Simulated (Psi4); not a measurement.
# C3H6O (SMILES CC1CO1): HF/3-21G

Aim: the vertical singlet–triplet gap of C3H6O at HF/3-21G, from 2 runs. 

The results are computed with Psi4 1.11.

1 further run of the same task is left out (set aside as unsound or not needed).

**The experiment to reproduce.**

NIST CCCBDB quotes, for the gas: dipole moment 2.01 D.

The results are compared with them further down.

**1. Starting point**

C3H6O: 10 atoms, total charge 0, spin state singlet. SMILES: `CC1CO1`. Geometry: relaxed at PBE0-D4/def2-TZVP.

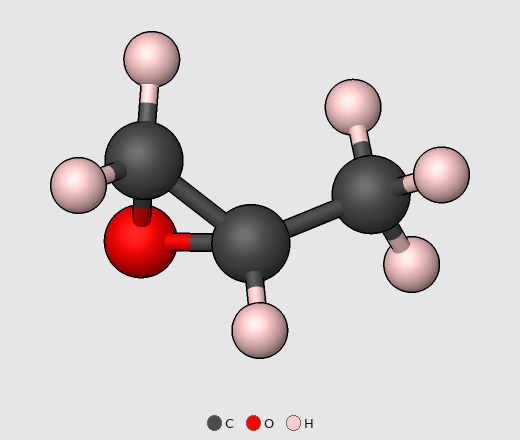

Viewed from a chosen angle; carbon dark grey, oxygen red, hydrogen pink.

**2. The energy at HF/3-21G**

c3h6o.xyz

```xyz
10
C3H6O
C      0.210800     0.403200    -1.162600
C      0.448800    -0.233800     0.169000
C     -0.546800    -0.202400     1.234900
O     -0.330600    -1.380700     0.475800
H     -0.858600     0.462700    -1.372600
H      0.629100     1.412900    -1.185300
H      0.685000    -0.176600    -1.958300
H      1.492600    -0.328400     0.468200
H     -1.496300     0.297800     1.056000
H     -0.234000    -0.254600     2.274900
```

c3h6o.py

```python
import psi4

psi4.set_memory(1600000000)
psi4.set_num_threads(1)
psi4.core.set_output_file('run.log', False)

with open('c3h6o.xyz') as f:
    atoms = ''.join(f.readlines()[2:])
molecule = psi4.geometry('0 1\n' + atoms + 'symmetry c1')

options = {'basis': '3-21G', 'puream': True, 'e_convergence': 1e-09, 'd_convergence': 1e-08, 'scf_type': 'pk'}
psi4.set_options(options)

E, wfn = psi4.energy("hf", return_wfn=True)
psi4.oeprop(wfn, "MULLIKEN_CHARGES", "MAYER_INDICES", "LOWDIN_CHARGES", title="HF")
print(f'total energy {E:.8f} hartree = {E * 27.211386:.5f} eV')
for k, v in sorted(psi4.core.scalar_variables().items()):
    print(f'{k:45s} {v:18.10f}')
```

Run with:

```
python c3h6o.py
```

run.log:

```text
[...]
  Running in c1 symmetry.
[...]
  Nuclear repulsion =  125.391482088641467
[...]
  Multiplicity = 1
[...]
  Nalpha       = 16
  Nbeta        = 16
[...]
    Number of basis functions: 48
[...]
   @RHF iter   1:  -190.76677252397232   -5.17011e-01   6.42500e-03 ADIIS/DIIS
[...]
   @RHF iter  11:  -190.82385213732815   -3.15481e-12   7.09269e-09 DIIS
[...]
    Orbital Energies [Eh]
    ---------------------
    Doubly Occupied:
       1A    -20.463322     2A    -11.234652     3A    -11.226671
       4A    -11.169367     5A     -1.433289     6A     -1.018169
       7A     -0.907280     8A     -0.817745     9A     -0.705608
      10A     -0.641727    11A     -0.588446    12A     -0.561664
      13A     -0.526410    14A     -0.510076    15A     -0.437349
      16A     -0.427568
[...]
  @RHF Final Energy:  -190.82385213732815
   => Energetics <=
    Nuclear Repulsion Energy =            125.3914820886414674
    One-Electron Energy =                -507.0919865135998634
    Two-Electron Energy =                 190.8766522876302645
    Total Energy =                       -190.8238521373281458
[...]
 Multipole Moments:
 ------------------------------------------------------------------------------------
     Multipole            Electronic (a.u.)      Nuclear  (a.u.)        Total (a.u.)
 ------------------------------------------------------------------------------------
 L = 1.  Multiply by 2.5417464519 to convert [e a0] to [Debye]
 Dipole X            :         -0.3197096            0.5629012            0.2431917
 Dipole Y            :         -2.3804160            3.3609665            0.9805504
 Dipole Z            :          1.7140395           -1.6188762            0.0951633
 Magnitude           :                                                    1.0147302
[...]
  Mulliken Charges: (a.u.)
   Center  Symbol    Alpha    Beta     Spin     Total
       1     C     3.30025  3.30025  0.00000 -0.60050
       2     C     2.99985  2.99985  0.00000  0.00029
       3     C     3.07180  3.07180  0.00000 -0.14359
       4     O     4.29078  4.29078  0.00000 -0.58156
       5     H     0.38961  0.38961  0.00000  0.22078
       6     H     0.39742  0.39742  0.00000  0.20515
       7     H     0.38776  0.38776  0.00000  0.22449
       8     H     0.38401  0.38401  0.00000  0.23198
       9     H     0.38999  0.38999  0.00000  0.22003
      10     H     0.38853  0.38853  0.00000  0.22294
[...]
```

On the terminal:

```text
total energy -190.82385214 hartree = -5192.58150 eV
CURRENT ENERGY                                   -190.8238521373
CURRENT REFERENCE ENERGY                         -190.8238521373
DD SOLVATION ENERGY                                 0.0000000000
HF KINETIC ENERGY                                 190.5277197426
HF POTENTIAL ENERGY                              -381.3515718800
HF TOTAL ENERGY                                  -190.8238521373
HF VIRIAL RATIO                                     2.0015542746
NUCLEAR REPULSION ENERGY                          125.3914820886
ONE-ELECTRON ENERGY                              -507.0919865136
PCM POLARIZATION ENERGY                             0.0000000000
PE ENERGY                                           0.0000000000
SCF ITERATION ENERGY                             -190.8238521373
SCF ITERATIONS                                     11.0000000000
SCF TOTAL ENERGY                                 -190.8238521373
TWO-ELECTRON ENERGY                               190.8766522876
```

Wall time 2.9 s (1 thread of Intel Xeon at 2.70GHz, shared host); peak memory 0.19 GiB.

**3. The triplet**

job.json

```json
{
  "schema_name": "qcschema_input",
  "schema_version": 1,
  "molecule": {
    "schema_name": "qcschema_molecule",
    "schema_version": 2,
    "symbols": ["C", "C", "C", "O", "H", "H", "H", "H", "H", "H"],
    "geometry": [0.39835427, 0.76193757, -2.19699559, 0.84810908, -0.44181797, 0.31936372, -1.03330224, -0.38248057, 2.33362279, -0.62474346, -2.60914486, 0.89913169, -1.62251885, 0.87437628, -2.59383808, 1.18882671, 2.66999404, -2.23989238, 1.2944624, -0.33372563, -3.70065067, 2.82060521, -0.62058606, 0.88476977, -2.8275972, 0.56276044, 1.99555079, -0.44219591, -0.48112427, 4.29893796],
    "molecular_charge": 0,
    "molecular_multiplicity": 3,
    "fix_symmetry": "c1",
    "fix_com": true,
    "fix_orientation": true
  },
  "driver": "energy",
  "model": {
    "method": "hf",
    "basis": "3-21G"
  },
  "keywords": {
    "reference": "uhf",
    "puream": true,
    "e_convergence": 1e-09,
    "d_convergence": 1e-08,
    "scf_type": "pk",
    "maxiter": 100,
    "scf_properties": ["MAYER_INDICES", "WIBERG_LOWDIN_INDICES", "LOWDIN_CHARGES"]
  }
}
```

Run with:

```
psi4 --qcschema job.json -n 1 --memory 1600MB
```

stdout:

```text
[...]
  Running in c1 symmetry.
[...]
  Nuclear repulsion =  125.391482251937049
[...]
  Multiplicity = 3
[...]
  Nalpha       = 17
  Nbeta        = 15
[...]
    Number of basis functions: 48
[...]
   @UHF iter   1:  -190.42098470317833   -1.71223e-01   5.94273e-03 DIIS/ADIIS
[...]
   @UHF iter  29:  -190.53432261571680   -1.64846e-12   4.79777e-09 DIIS
[...]
   @S^2 Observed:                2.019335930E+00
[...]
    Orbital Energies [Eh]
    ---------------------
    Alpha Occupied:
       1A    -20.579081     2A    -11.224635     3A    -11.183445
       4A    -11.151436     5A     -1.566381     6A     -1.041663
       7A     -0.942175     8A     -0.848389     9A     -0.776836
      10A     -0.703495    11A     -0.649293    12A     -0.596111
      13A     -0.564206    14A     -0.538724    15A     -0.512714
      16A     -0.467156    17A     -0.091940
    Alpha Virtual:
      18A      0.274467    19A      0.279430    20A      0.297943
      21A      0.325037    22A      0.345363    23A      0.354063
      24A      0.374724    25A      0.462906    26A      0.534267
[...]
  @UHF Final Energy:  -190.53432261571680
   => Energetics <=
    Nuclear Repulsion Energy =            125.3914822519370489
    One-Electron Energy =                -506.3883994046638577
    Two-Electron Energy =                 190.4625945370100339
    Total Energy =                       -190.5343226157168033
  UHF NO Occupations:
  HONO-2 :   15  A 1.9943509
  HONO-1 :   16  A 1.0000000
[...]
 Multipole Moments:
 ------------------------------------------------------------------------------------
     Multipole            Electronic (a.u.)      Nuclear  (a.u.)        Total (a.u.)
 ------------------------------------------------------------------------------------
 L = 1.  Multiply by 2.5417464519 to convert [e a0] to [Debye]
 Dipole X            :          3.8584094           -3.3073987            0.5510108
 Dipole Y            :         18.8337260          -18.5756299            0.2580961
 Dipole Z            :         -9.1306831            8.5738764           -0.5568067
 Magnitude           :                                                    0.8247788
[...]
```

The result, in JSON:

```text
{
 "driver": "energy",
 "model": {
  "method": "hf",
  "basis": "3-21G"
 },
 "success": true,
 "return_result": -190.5343226157168,
 "properties": {
  "calcinfo_nbasis": 48,
  "calcinfo_nmo": 48,
  "calcinfo_nalpha": 17,
  "calcinfo_nbeta": 15,
  "calcinfo_natom": 10,
  "nuclear_repulsion_energy": 125.39148225193705,
  "return_energy": -190.5343226157168,
  "scf_one_electron_energy": -506.38839940466386,
  "scf_two_electron_energy": 190.46259453701003,
  "scf_dipole_moment": [0.5510107667528841, 0.2580960570106363, -0.5568067082284696],
  "scf_total_energy": -190.5343226157168,
  "scf_iterations": 29
 }
}
```

Run time: 2.8 s. Hardware: 1 thread of Intel Xeon at 2.70GHz, shared host; peak memory 0.19 GiB.

**4. What came out**

Level: HF/3-21G.

| quantity | value |
| --- | --- |
| singlet: total energy | -190.82385 Eh |
| singlet: dipole moment | 2.58 D |
| singlet: HOMO energy | -11.63 eV |
| singlet: LUMO energy | 7.48 eV |
| singlet: HOMO–LUMO gap | 19.11 eV |
| triplet: total energy | -190.53432 Eh |
| triplet: dipole moment | 2.10 D |
| triplet: HOMO energy (highest over α and β) | -2.50 eV |
| triplet: LUMO energy (lowest over α and β) | 2.27 eV |
| triplet: ⟨S²⟩ | 2.019 |
| vertical energy of the triplet above the singlet | 7.878 eV |

In words: At this shape the triplet lies 7.88 eV (182 kcal/mol) above the singlet. At HF/3-21G: The measured dipole moment is 2.01 D (NIST CCCBDB); the computed value is 0.57 D (28 %) too high.
